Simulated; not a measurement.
# In_Mg in MgF₂: formation energy and charge states

In on a Mg site (In_Mg) in MgF₂ (P4₂/mnm), in a supercell of 72 atoms. The energies are PBEsol results of an electronic-structure code. Formation energies are given with chemical potentials of the pure elements. For Mg that is the Mg-rich limit. Other conditions shift all charge states alike, by an amount that depends on the compounds of In too. The solid line is the lowest formation energy, dotted lines continue each charge state, and the slope is the charge.

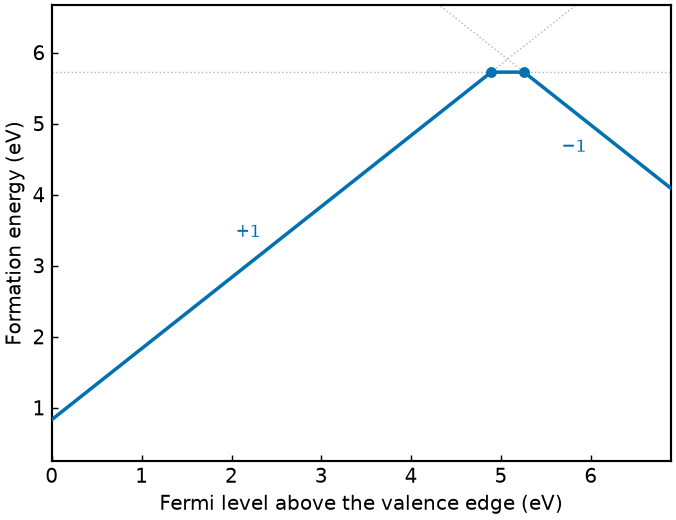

As the Fermi level rises through the gap, the lowest state goes +1 → 0 → −1. The transition levels are ε(+1/0) = 4.89 eV and ε(0/−1) = 5.26 eV, counted from the valence edge.

```
charge state  formation energy at the valence edge (eV)  at the conduction edge (eV)
          +1                                       0.83                         7.72
           0                                       5.72                         5.72
          −1                                      10.98                         4.09
```

Charge states from +1 to −1 were run. Charged states carry corrections for the periodic images and the potential's zero, of up to 0.60 eV. The gap of 6.89 eV is that of PBEsol, which is as a rule too small; with a hybrid functional levels can move by an eV or more too. The chemical potential of In is that of the pure element; where a compound with the host's elements holds it more firmly, the true limit is lower, which raises all these energies alike and leaves the levels alone.

Values given without a source come from calculations.

Measured cost of this study's runs, whether or not they are used above, all on 4 threads of Arm Neoverse V1, shared host:

| run | level | formula | atoms | charge | k-mesh | cutoff | runs | wall time |
| --- | --- | --- | --- | --- | --- | --- | --- | --- |
| relaxation of atoms | PBEsol | Mg23InF48 | 72 | -1 | 1×1×1 | 420 eV | 1 | 1.7 min |
| relaxation of atoms | PBEsol, spin-polarised | Mg23InF48 | 72 | 0 | 1×1×1 | 420 eV | 1 | 2.3 min |
| relaxation of atoms | PBEsol | Mg23InF48 | 72 | +1 | 1×1×1 | 420 eV | 1 | 56 s |
| relaxation of atoms | PBEsol | MgF2 | 18 | 0 | 2×2×1 | 420 eV | 1 | 2 s |
| SCF and bands | PBEsol | MgF2 | 6 | 0 | 6×6×9 | 420 eV | 2 | 3 to 3.1 s each |
| SCF, from a saved state | PBEsol | Mg23InF48 | 72 | -1 | 2×2×2 | 420 eV | 1 | 81 s |
| SCF, from a saved state | PBEsol, spin-polarised | Mg23InF48 | 72 | 0 | 2×2×2 | 420 eV | 2 | 3.2 min each |
| SCF and fields at the nuclei, from a saved state | PBEsol, spin-polarised | Mg23InF48 | 72 | 0 | 2×2×2 | 420 eV | 1 | 3 min |
| SCF, from a saved state | PBEsol | Mg23InF48 | 72 | +1 | 2×2×2 | 420 eV | 1 | 77 s |
| SCF | PBEsol | MgF2 | 18 | 0 | 4×4×2 | 420 eV | 1 | 1.6 s |
| place-levels (post-processing) | PBEsol | Mg23InF48 | 72 | 0 | – | – | 1 | 0.36 s |

Each time is that of one step. Some steps read the files of earlier runs, which need not all be listed here.
